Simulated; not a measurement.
**PbTe: a single-point run**

Wanted: a converged single-point run for PbTe, and a check of what comes out. The structure is shown as the input types it.

Method: DFT PBE, scalar-relativistic, plane waves, PAW; settings changed.

### 1 The system as given

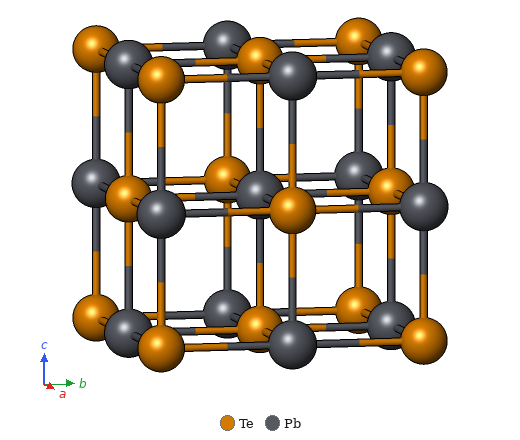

Start, viewed slightly off an axis; tellurium orange, lead dark grey. Atoms on the faces are drawn again on the opposite ones. The cell drawn here is the conventional one, which holds 4 of the cells typed in the input.

Coordinates:

```cif
data_structure
_symmetry_space_group_name_H-M 'P 1'
_symmetry_Int_Tables_number 1
_cell_length_a 4.6454
_cell_length_b 4.6454
_cell_length_c 4.6454
_cell_angle_alpha 60.000
_cell_angle_beta 60.000
_cell_angle_gamma 60.000
_cell_volume 70.88
loop_
_atom_site_label
_atom_site_type_symbol
_atom_site_fract_x
_atom_site_fract_y
_atom_site_fract_z
_atom_site_occupancy
Te1 Te 0.00000 0.00000 0.00000 1
Pb1 Pb 0.50000 0.50000 0.50000 1
```

### 2 Running it

input.yaml

```yaml
crystal:
  lattice:
    - [0.0, 3.2847785971, 3.2847785971]
    - [3.2847785971, 0.0, 3.2847785971]
    - [3.2847785971, 3.2847785971, 0.0]
  atoms:
    - { symbol: Te, position: [0.0, 0.0, 0.0] }
    - { symbol: Pb, position: [0.5, 0.5, 0.5] }
basis:
  ecutwfc: 420
kpoints:
  mp_grid: { grid: [6, 6, 6] }
hamiltonian:
  xc: pbe
scf:
  occupations: { method: gaussian, width: 0.02 }
  max_iter: 80
output:
  forces: true
  eigenvalues: true
  stress: true
accuracy: [1, 2]
```

On the command line:

```console
dft run input.yaml --threads 8 --pin off --max-ram 14336MiB --backend cpu --events-out ev --progress --plain --runs-dir out
```

Output:

```text
Error: YAML parse error: error: line 22 column 11: expected string scalar
  --> <input>:22:11
   |
20 |   eigenvalues: true
21 |   stress: true
22 | accuracy: [1, 2]
   |           ^ expected string scalar
```

Run time: 0.02 s. Hardware: 8 threads of Arm Neoverse V2, shared host; peak memory 0.022 GiB.

### 3 Reading the log

The program refused the input before any cycle. The line that matters: «line 22 column 11: expected string scalar»

A value is not one that its key takes.

What to do: type the value in the form the key wants.

### 4 Outcome

| quantity | value |
| --- | --- |
| ending | refused |
| cause | value of the wrong kind |

In words: No usable result came of this input.
